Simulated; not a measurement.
**Single-point calculation of Cs**

System: Cs (I4₁/amd, 2 atoms in the cell).
Method: DFT PBEsol, scalar-relativistic, plane waves, PAW, no spin polarisation.

The structure derives from a Materials Project entry.

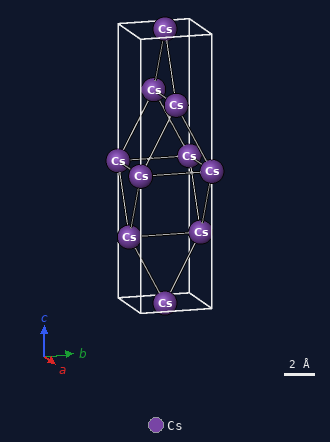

The structure as given in the input (ball-and-stick view of the cell 2 times as large as that of the calculation, set on its symmetry axes, seen slightly off an axis). Near neighbours in the crystal (not all of them lie inside the picture): Cs has 8 Cs at 5.11 to 5.44 Å.

## Summary

| quantity | value |
| --- | --- |
| outcome | converged |
| space group (tolerance 0.01 Å) | I4₁/amd (141) |
| electrons treated | 18 |
| free energy | −11171.4662 eV |
| Fermi energy | 1.821 eV |
| gap on the k-point mesh | none (metallic) |
| pressure | −0.14 GPa |
| largest force (length of the vector) | under 0.001 eV/Å |
| hardware | 1 thread of Arm Neoverse N1, 98 GiB of memory available, shared host |
| wall time | 32 s |
| peak memory | 0.48 GiB |

## Input
```yaml
crystal:
  lattice:
    - [0.0, -5.1076926052, 0.0]
    - [5.1076926052, 0.0, 0.0]
    - [-2.5538463026, 2.5538463026, 9.5960667852]
  atoms:
    - { symbol: Cs, position: [0.25, 0.75, 0.5] }
    - { symbol: Cs, position: [0.5, 0.5, 0.0] }
basis:
  ecutwfc: 420
  fft_grid_basis: typed
kpoints:
  mp_grid: { grid: [8, 8, 8] }
hamiltonian:
  xc: pbesol
  pseudopotentials: { kind: paw }
scf:
  occupations: { method: gaussian, width: 0.05 }
output:
  forces: true
  stress: true
  eigenvalues: true
  bader: true
  write_density: true
  volumetric_format: npy
```

Launch command:
```bash
dft run input.yaml --threads 1 --pin off --max-ram 2560MiB --backend cpu --events-out ev --progress --plain --runs-dir out
```

## The program's output
```
Engine: dft, aarch64-unknown-linux-gnu
Pseudopotentials: kind: paw
Pseudopotential: Cs, paw, valence charge 9, recommended cutoff 420 eV (normal), Cs.paw
Functional definition: PBEsol
  exchange = pbesol_x
  correlation = pbesol_c
Crystal: 2 atoms, lattice volume = 250.347 Å³
Basis set: ecut = 420 eV, 4833 PW (Γ), exchange–correlation on 72×72×144 points (8 copies of the dense FFT grid, shifted against one another)
Bands: 13, of which v1, the nominal top of the filled ones, is band 9 counted from 1 (8 counted from 0)
Symmetry: 16 space group operations
Space group: I41/amd (ITA 141), of the structure as read, at distance tolerance 6.3e-5 Å
k-points: 59 of 512
Non-local potential: Cs, projectors of the file, l = 0: 3, l = 1: 2, l = 2: 2, l = 3: 2
PAW form: soft (Blöchl's): semilocal exchange-correlation on the pseudo side does not see the compensation charge
PAW frozen core: Cs, regenerated for the run's functional, and the local potential with it (the file was generated under x = pbe(κ = 0.804, μ = 0.2195149727645171), c = pbe(β = 0.06672455060314922))
PAW one-centre angular grid: Cs, 194 points (default); XC on 64 Gauss nodes
Initial density: superposition of atomic densities (neutral atoms: chi_scale 0, normalization atom), corrected by the library's trained network
Initial wavefunctions: pseudopotential atomic-orbital guess
Functional: x = pbesol(κ = 0.804, μ = 0.12345679012345678), c = pbesol(β = 0.046)
SCF iter   1: F=—  HF=-11171.465014 eV  |F-HF|=—  |Δ(HF+E_count)|=         —  Δρ=6.79e-4  dr2=3.19e-3  ethr=1.77e-3  ⟨swp⟩=6.5  Hψ=5192  notcnv=0
preconditioner: auto → Kerker (q_TF=auto, 1.759 Å⁻¹)  [metal: Δε(μ)=0.047 eV  Ē_g=1.613 eV  σ=0.050 eV  W_gap=0.50  n_scr=24 (ndim 8)  ℏωp=3.3 eV  f_vac=0.000  D(μ)=2.21/eV (n_scr^D=2)]
SCF iter   2: F=—  HF=-11171.465671 eV  |F-HF|=—  |Δ(HF+E_count)|=   6.57e-4  Δρ=4.91e-4  dr2=1.94e-3  ethr=1.77e-5  ⟨swp⟩=2.3  Hψ=1779  notcnv=0
SCF iter   3: F=—  HF=-11171.466130 eV  |F-HF|=—  |Δ(HF+E_count)|=   4.59e-4  Δρ=2.05e-4  dr2=3.63e-4  ethr=1.08e-5  ⟨swp⟩=2.1  Hψ=997  notcnv=0
SCF iter   4: F=—  HF=-11171.466179 eV  |F-HF|=—  |Δ(HF+E_count)|=   4.88e-5  Δρ=4.96e-5  dr2=1.75e-5  ethr=2.02e-6  ⟨swp⟩=2.6  Hψ=1195  notcnv=0
SCF iter   5: F=—  HF=-11171.466216 eV  |F-HF|=—  |Δ(HF+E_count)|=   3.69e-5  Δρ=1.91e-5  dr2=2.28e-6  ethr=9.74e-8  ⟨swp⟩=2.2  Hψ=1054  notcnv=0
SCF iter   6: F=—  HF=-11171.466218 eV  |F-HF|=—  |Δ(HF+E_count)|=   2.14e-6  Δρ=5.81e-6  dr2=2.37e-7  ethr=1.27e-8  ⟨swp⟩=2.1  Hψ=1199  notcnv=0
SCF iter   7: F=-11171.466218 eV  HF=-11171.466218 eV  |F-HF|=5.43e-9  |Δ(HF+E_count)|=   1.64e-7  Δρ=2.63e-6  dr2=2.17e-8  ethr=5.56e-10  ⟨swp⟩=7.3  Hψ=4110  notcnv=0
SCF 1 converged in 7 iterations: F = -11171.466218 eV  dr2 = 2.17e-8
  greatest PAW one-centre occupation: 0.930 electrons in one spin orbital (limit 2), on the Cs atom at site 1 (counted from 0), in its partial waves of l = 0
SCF converged after 7 iterations
Free energy (F): -11171.466218 eV
Harris-Foulkes:  -11171.466218 eV  (|F-HF|=5.43e-9)
Internal energy: -11171.463475 eV  (E = F + TS)
E sigma→0 (E₀):  -11171.464846 eV
Entropy (-TS):   -0.002744 eV (-1.372 meV/atom)
Fermi energy:    1.821414 eV
--- Per-component energies (eV) ---
  E_band       = -193.252966
  E_kinetic    = 281.421341
  E_local      = -834.568271  (includes V_loc(G=0)·N_el)
  E_nonlocal   = 62.555397
  E_hartree    = 294.527543
  E_xc         = -342.216625
  E_vxc        = -248.028402  (∫ρ·V_xc dr)
  E_paw        = -9967.145943  (= ΣΔE_a)
  E_vpaw       = -43.691552  (= ΣTr[D̂ρ^β])
  E_aug_tail   = -0.000003  (compensation charges beyond the density's cutoff)
  E_ewald      = -666.325234
  E_core_change = 0.288320  (= ΣΔE_core)
  E_smearing   = -0.002744  (= −TS)
  E_closure    = 0.000000  (closes the sum)
  Σ components = -11171.466218   (vs F -11171.466218, Δ=0.00e0)
--- Forces (eV/Å), atoms counted from 1 ---
  atom   1  Cs     0.00000000     0.00000000     0.00000000
  atom   2  Cs     0.00000000     0.00000000    -0.00000000
  max |Σ_I F_I| component: 2.60e-18 eV/Å
--- Stress (GPa, compression-positive) ---
       -0.107352       0.000000       0.000000
        0.000000      -0.107352       0.000000
        0.000000       0.000000      -0.207206
  P = ⅓ Tr σ = -0.1406 GPa (-1.406 kbar)
--- Band table (eV; the first three rows and the last of 59) ---
  k-point 0: bands = ["-22.1590", "-22.1547", "-8.9921", "-8.8786", "-8.8746", "-8.8746", "-8.8697", "-8.8697", "0.2226", "1.7001", "2.3632", "3.3873", "3.3917"]
  k-point 1: bands = ["-22.1588", "-22.1549", "-8.9879", "-8.8831", "-8.8760", "-8.8760", "-8.8683", "-8.8683", "0.2572", "1.5588", "2.4948", "3.3391", "3.3895"]
  k-point 2: bands = ["-22.1584", "-22.1554", "-8.9759", "-8.8957", "-8.8782", "-8.8782", "-8.8661", "-8.8661", "0.3593", "1.2877", "2.7303", "3.2460", "3.4007"]
  k-point 58: bands = ["-22.1469", "-22.1469", "-8.9960", "-8.9960", "-8.9902", "-8.9902", "-8.9012", "-8.9012", "2.3946", "2.3946", "3.0228", "3.0228", "3.7158"]
--- Bader charges: 2 sites ---
  site symbol  charge [e]  shift [e]
     0     Cs      0.0000     0.0000
     1     Cs      0.0000     0.0000
  estimated error of the sums over rays = 3.9e-5 e
```

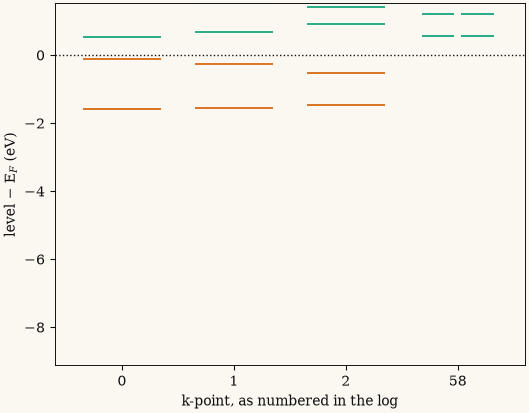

Kohn–Sham levels near the Fermi level (dotted) at the few k-points that the log prints; levels within 0.02 eV of each other stand side by side. The system is metallic on the full mesh.
